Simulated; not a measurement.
## Single-point calculation, with input and output: InAs

InAs (8 atoms in the cell), computed with DFT PBEsol, scalar-relativistic, plane waves, PAW, no spin polarisation.

The structure derives from an entry of the Crystallography Open Database. It belongs to a series of runs on one base structure; here: all atoms moved at random, sigma 0.1 A a component, cell strained at random, sigma 0.03. Figures and captions count atoms from 1; the log counts them from 0 in places.

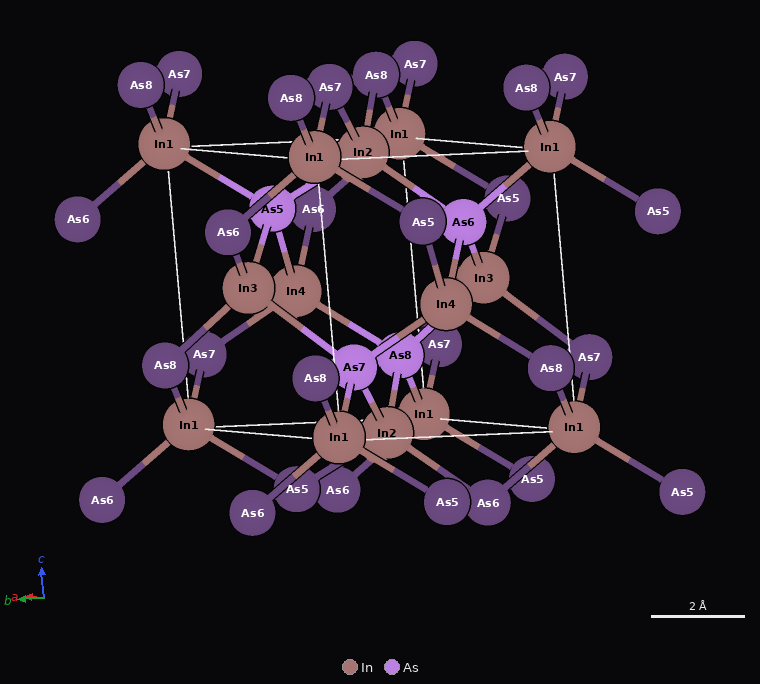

Figure 1. The structure (ball-and-stick view of the cell of the calculation, seen at an oblique angle; neighbours outside the cell are drawn fainter; atoms are numbered from 1 in the order of the input). An atom can appear more than once, as a periodic image. Near neighbours in the periodic cell (some may lie outside the picture): In has 4 As at 2.34 to 2.92 Å; As has 4 In at 2.34 to 2.92 Å.

### The input
```yaml
crystal:
  lattice:
    - [5.7207488965, -0.0914034332, 0.0123594334]
    - [0.0914034332, -6.055488604, -0.3136138272]
    - [-0.0123594334, -0.3136138272, -6.1319894122]
  atoms:
    - { symbol: In, position: [0.004997359, 0.0046633236, 0.012095004] }
    - { symbol: In, position: [0.5087499199, 0.4807113438, -0.0141971624] }
    - { symbol: In, position: [0.501606099, 0.0192865927, 0.5226926021] }
    - { symbol: In, position: [0.0008028626, 0.504620001, 0.4692927085] }
    - { symbol: As, position: [0.7368835462, 0.7406692629, 0.7843411793] }
    - { symbol: As, position: [0.2500467221, 0.2439292441, 0.7409032121] }
    - { symbol: As, position: [0.2544993152, 0.757659572, 0.2412385775] }
    - { symbol: As, position: [0.742414176, 0.24846066, 0.2436338789] }
basis:
  ecutwfc: 420
kpoints:
  mp_grid: { grid: [6, 6, 6] }
hamiltonian:
  xc: pbesol
scf:
  occupations: { method: gaussian, width: 0.15 }
output:
  forces: true
  stress: true
  eigenvalues: true
```

Run on 2 threads of Arm Neoverse V2, 24 GiB of memory available, shared host.

Run as:
```bash
dft run input.yaml --threads 2 --pin off --max-ram 5120MiB --backend cpu --events-out ev --progress --plain --runs-dir out
```

### Log
```
Engine: dft, aarch64-unknown-linux-gnu
Pseudopotentials: kind: paw
Pseudopotential: In, paw, valence charge 13, recommended cutoff 420 eV (normal), In.paw
Pseudopotential: As, paw, valence charge 15, recommended cutoff 420 eV (normal), As.paw
Functional definition: PBEsol
  exchange = pbesol_x
  correlation = pbesol_c
Crystal: 8 atoms, lattice volume = 211.808 Å³
Basis set: ecut = 420 eV, 4141 PW (Γ), exchange–correlation on 80×90×90 points (8 copies of the dense FFT grid, shifted against one another)
Bands: 68, of which v1, the nominal top of the filled ones, is band 56 counted from 1 (55 counted from 0)
Symmetry: 1 space group operations
Space group: P1 (ITA 1), of the structure as read, at distance tolerance 6.0e-5 Å
k-points: 112 of 216 (time reversal used)
Non-local potential: In, projectors of the file, l = 0: 2, l = 1: 2, l = 2: 2, l = 3: 2
Non-local potential: As, projectors of the file, l = 0: 2, l = 1: 2, l = 2: 3, l = 3: 1
PAW form: soft (Blöchl's): semilocal exchange-correlation on the pseudo side does not see the compensation charge
PAW frozen core: In, regenerated for the run's functional, and the local potential with it (the file was generated under x = pbe(κ = 0.804, μ = 0.2195149727645171), c = pbe(β = 0.06672455060314922))
PAW frozen core: As, regenerated for the run's functional, and the local potential with it (the file was generated under x = pbe(κ = 0.804, μ = 0.2195149727645171), c = pbe(β = 0.06672455060314922))
PAW one-centre angular grid: In, 590 points (default); XC on 64 Gauss nodes
PAW one-centre angular grid: As, 590 points (default); XC on 64 Gauss nodes
Initial density: superposition of atomic densities (neutral atoms: chi_scale 0, normalization atom), corrected by the library's trained network
Initial wavefunctions: pseudopotential atomic-orbital guess
Functional: x = pbesol(κ = 0.804, μ = 0.12345679012345678), c = pbesol(β = 0.046)
SCF iter   1: F=—  HF=-41353.691554 eV  |F-HF|=—  |Δ(HF+E_count)|=         —  Δρ=4.35e-3  dr2=5.36e-2  ethr=1.77e-3  ⟨swp⟩=6.9  Hψ=31300  notcnv=0
preconditioner: auto → Resta (q_TF=auto, 2.453 Å⁻¹)  ε∞=3.4  [insulator: Δε(μ)=0.204 eV  Ē_g=14.063 eV  σ=0.150 eV  W_gap=0.63  n_scr=54 (ndim 8)  ℏωp=21.6 eV  f_vac=0.084  D(μ)=0.08/eV (n_scr^D=0)  ε∞_Penn≈3.4]
SCF iter   2: F=—  HF=-41353.674141 eV  |F-HF|=—  |Δ(HF+E_count)|=   1.74e-2  Δρ=1.77e-3  dr2=1.00e-2  ethr=4.79e-5  ⟨swp⟩=2.6  Hψ=15214  notcnv=0
SCF iter   3: F=—  HF=-41353.671877 eV  |F-HF|=—  |Δ(HF+E_count)|=   2.26e-3  Δρ=4.76e-4  dr2=8.27e-4  ethr=8.95e-6  ⟨swp⟩=2.5  Hψ=9805  notcnv=0
automatic band count: iteration 3 solves 66 bands in place of 68: the levels show a gap, and the empty bands left out lie too high to hold charge; the band table lists the bands solved (type scf.n_extra_bands for more)
SCF iter   4: F=—  HF=-41353.671978 eV  |F-HF|=—  |Δ(HF+E_count)|=   1.01e-4  Δρ=1.76e-4  dr2=9.88e-5  ethr=7.38e-7  ⟨swp⟩=2.0  Hψ=8677  notcnv=0
SCF iter   5: F=—  HF=-41353.671998 eV  |F-HF|=—  |Δ(HF+E_count)|=   2.01e-5  Δρ=5.01e-5  dr2=6.68e-6  ethr=8.82e-8  ⟨swp⟩=2.0  Hψ=13204  notcnv=0
SCF iter   6: F=—  HF=-41353.672004 eV  |F-HF|=—  |Δ(HF+E_count)|=   5.30e-6  Δρ=1.48e-5  dr2=5.23e-7  ethr=5.96e-9  ⟨swp⟩=2.0  Hψ=12084  notcnv=0
SCF iter   7: F=—  HF=-41353.672004 eV  |F-HF|=—  |Δ(HF+E_count)|=   4.77e-7  Δρ=6.01e-6  dr2=8.50e-8  ethr=8.93e-11  ⟨swp⟩=9.4  Hψ=32661  notcnv=0
SCF iter   8: F=-41353.672004 eV  HF=-41353.672004 eV  |F-HF|=7.52e-9  |Δ(HF+E_count)|=   3.29e-8  Δρ=1.39e-6  dr2=4.80e-9  ethr=7.59e-11  ⟨swp⟩=4.0  Hψ=26210  notcnv=0
SCF 1 converged in 8 iterations: F = -41353.672004 eV  dr2 = 4.80e-9
  greatest PAW one-centre occupation: 0.999 electrons in one spin orbital (limit 2), on the As atom at site 6 (counted from 0), in its partial waves of l = 2
```

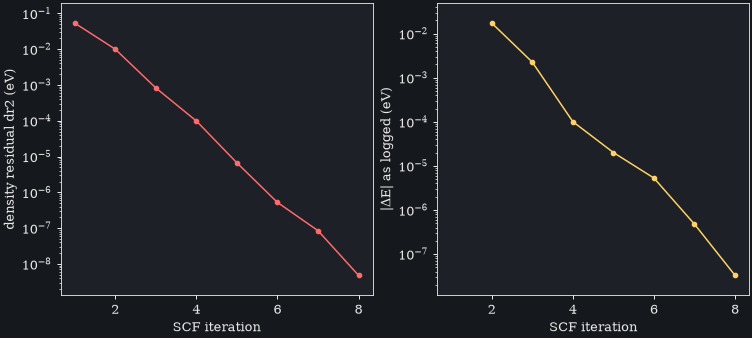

Figure 2. Convergence of the self-consistent field: density residual dr2 and size of the energy change against the SCF iteration. The residual falls at every step.

```
SCF converged after 8 iterations
Free energy (F): -41353.672004 eV
Harris-Foulkes:  -41353.672004 eV  (|F-HF|=7.52e-9)
Internal energy: -41353.671105 eV  (E = F + TS)
E sigma→0 (E₀):  -41353.671554 eV
Entropy (-TS):   -0.000900 eV (-0.112 meV/atom)
Fermi energy:    8.476861 eV
--- Per-component energies (eV) ---
  E_band       = -1211.538655
  E_kinetic    = 1396.728135
  E_local      = -12991.344746  (includes V_loc(G=0)·N_el)
  E_nonlocal   = -1198.952839
  E_hartree    = 6296.182680
  E_xc         = -1172.271562
  E_vxc        = -721.359834  (∫ρ·V_xc dr)
  E_paw        = -23509.620652  (= ΣΔE_a)
  E_vpaw       = -288.975243  (= ΣTr[D̂ρ^β])
  E_aug_tail   = 0.000132  (compensation charges beyond the density's cutoff)
  E_ewald      = -10179.201578
  E_core_change = 4.809325  (= ΣΔE_core)
  E_smearing   = -0.000900  (= −TS)
  E_closure    = 0.000000  (closes the sum)
  Σ components = -41353.672004   (vs F -41353.672004, Δ=0.00e0)
--- Forces (eV/Å), atoms counted from 1 ---
  atom   1  In    -1.45345480    -0.34079942     1.08344079
  atom   2  In    -2.93729954     0.16319876    -0.29508046
  atom   3  In     0.05891474     1.54655651     0.90396491
  atom   4  In    -1.04911042    -0.12407370    -0.91993742
  atom   5  As     2.44086882    -1.50958442     2.04650827
  atom   6  As    -0.60518978    -1.07255609    -0.66690157
  atom   7  As     2.19729316     0.64316858    -0.91119065
  atom   8  As     1.34798034     0.69409018    -1.24080390
  max |Σ_I F_I| component: 2.51e-6 eV/Å
--- Stress (GPa, compression-positive) ---
        7.655671       1.613439       0.463362
        1.613439       6.846473      -8.117898
        0.463362      -8.117898       5.412417
  P = ⅓ Tr σ = 6.6382 GPa (66.382 kbar)
--- Band table (eV; the first three rows and the last of 112) ---
  k-point 0: bands = ["-26.9490", "-26.9396", "-26.9333", "-26.9289", "-26.9208", "-26.8886", "-26.8801", "-26.8700", "-26.8618", "-26.8558", "-26.6831", "-26.6688", "-26.6646", "-26.6595", "-26.6546", "-26.6433", "-26.6337", "-26.6330", "-26.6321", "-26.6307", "-6.6245", "-6.5392", "-6.4957", "-6.3028", "-6.2581", "-6.2346", "-6.2110", "-6.2042", "-6.1759", "-6.1456", "-6.1185", "-6.1068", "-6.1013", "-6.0842", "-6.0591", "-6.0564", "-6.0494", "-6.0224", "-5.9930", "-5.9716", "-3.9183", "-1.8423", "-1.7144", "-1.5847", "1.9975", "2.1342", "2.5858", "5.2126", "5.8027", "5.8346", "5.9250", "6.0169", "6.2115", "7.9501", "8.1922", "8.2388", "8.5423", "9.1324", "9.6399", "9.8877", "10.1666", "10.4649", "10.7090", "11.6102", "12.3595", "13.0980"]
  k-point 1: bands = ["-26.9490", "-26.9396", "-26.9333", "-26.9289", "-26.9208", "-26.8886", "-26.8801", "-26.8700", "-26.8618", "-26.8558", "-26.6831", "-26.6688", "-26.6646", "-26.6595", "-26.6546", "-26.6433", "-26.6337", "-26.6330", "-26.6321", "-26.6307", "-6.6225", "-6.5323", "-6.4888", "-6.3166", "-6.2534", "-6.2324", "-6.2100", "-6.2028", "-6.1755", "-6.1501", "-6.1231", "-6.1054", "-6.1001", "-6.0844", "-6.0621", "-6.0586", "-6.0536", "-6.0244", "-5.9939", "-5.9723", "-3.8227", "-2.0545", "-1.6947", "-1.6004", "2.1185", "2.3730", "2.6529", "5.1575", "5.5958", "5.7049", "5.7992", "5.9504", "6.3020", "6.9533", "7.8856", "8.1938", "9.3413", "9.4264", "9.9465", "10.1998", "10.5390", "10.7690", "11.0164", "11.6847", "12.6711", "13.0555"]
  k-point 2: bands = ["-26.9490", "-26.9396", "-26.9333", "-26.9289", "-26.9208", "-26.8886", "-26.8801", "-26.8700", "-26.8618", "-26.8558", "-26.6831", "-26.6688", "-26.6646", "-26.6595", "-26.6546", "-26.6433", "-26.6336", "-26.6330", "-26.6321", "-26.6307", "-6.6184", "-6.5179", "-6.4711", "-6.3479", "-6.2434", "-6.2280", "-6.2074", "-6.1995", "-6.1786", "-6.1565", "-6.1324", "-6.1080", "-6.0935", "-6.0823", "-6.0712", "-6.0659", "-6.0606", "-6.0277", "-5.9955", "-5.9739", "-3.5501", "-2.5415", "-1.6682", "-1.5940", "2.2562", "2.5962", "3.3094", "5.0855", "5.1908", "5.2908", "5.4126", "5.8568", "6.2308", "6.5883", "7.3173", "7.6679", "9.9733", "10.3702", "10.5521", "11.0135", "11.1867", "11.3429", "11.7083", "12.0468", "13.2824", "13.5741"]
  k-point 111: bands = ["-26.9490", "-26.9396", "-26.9333", "-26.9289", "-26.9208", "-26.8886", "-26.8801", "-26.8700", "-26.8618", "-26.8558", "-26.6831", "-26.6688", "-26.6646", "-26.6595", "-26.6546", "-26.6433", "-26.6336", "-26.6330", "-26.6321", "-26.6307", "-6.6129", "-6.5015", "-6.4481", "-6.4071", "-6.2401", "-6.2333", "-6.2176", "-6.2021", "-6.1968", "-6.1692", "-6.1489", "-6.1221", "-6.1114", "-6.0714", "-6.0647", "-6.0609", "-6.0404", "-6.0243", "-5.9934", "-5.9693", "-2.6520", "-2.4994", "-2.0684", "-1.9670", "1.9592", "2.0936", "2.4782", "2.5451", "6.7432", "6.8599", "6.9973", "7.1374", "7.1746", "7.3672", "7.7260", "7.9607", "8.7914", "9.0720", "9.4748", "9.6135", "11.9249", "12.2124", "12.7020", "12.9477", "13.2973", "13.4225"]
```

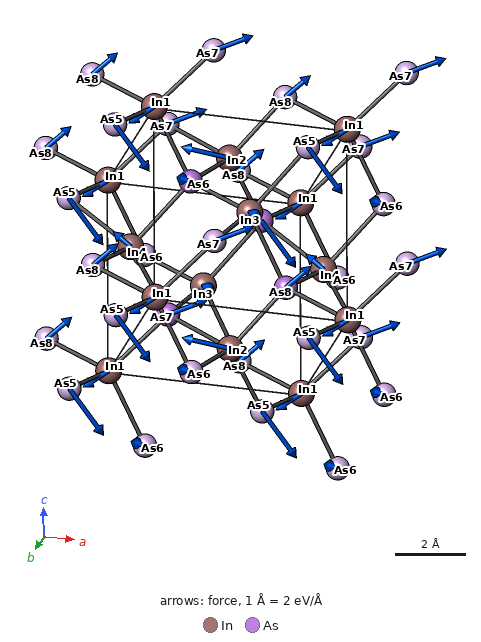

Figure 3. Forces on the atoms as blue arrows (ball-and-stick view of the cell of the calculation, seen at an oblique angle; neighbours outside the cell are drawn fainter; atoms are numbered from 1 in the order of the input). The largest act on As5 (3.52 eV/Å); In2 (2.96 eV/Å); As7 (2.46 eV/Å); As8 (1.96 eV/Å), among others. The geometry is not a stationary point of this energy.

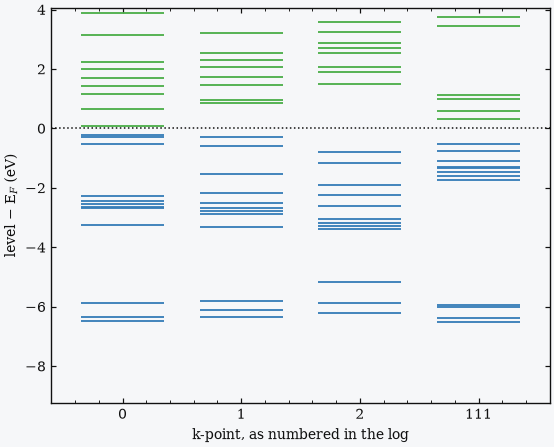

Figure 4. Kohn–Sham levels near the Fermi level (dotted) at the few k-points that the log prints; levels within 0.02 eV of each other stand side by side. Among these points the highest filled and lowest empty levels are 0.30 eV apart; the gap on the full mesh, 0.21 eV, has an edge at a point that isn't printed.

### Summary

```json
{"quantity": "outcome", "value": "converged"}
{"quantity": "space group (tolerance 0.01 Å)", "value": "P1 (1)"}
{"quantity": "electrons treated", "value": "112"}
{"quantity": "free energy", "value": "−41353.6720 eV"}
{"quantity": "Fermi energy", "value": "8.477 eV"}
{"quantity": "gap on the k-point mesh", "value": "0.21 eV"}
{"quantity": "pressure", "value": "6.64 GPa"}
{"quantity": "largest force (length of the vector)", "value": "3.525 eV/Å"}
{"quantity": "wall time", "value": "68 s (CPU time 2.2 min)"}
{"quantity": "peak memory", "value": "1.2 GiB"}
```

### Remarks

The cell is under a pressure of 6.6 GPa at this level, so it is not at its equilibrium volume.
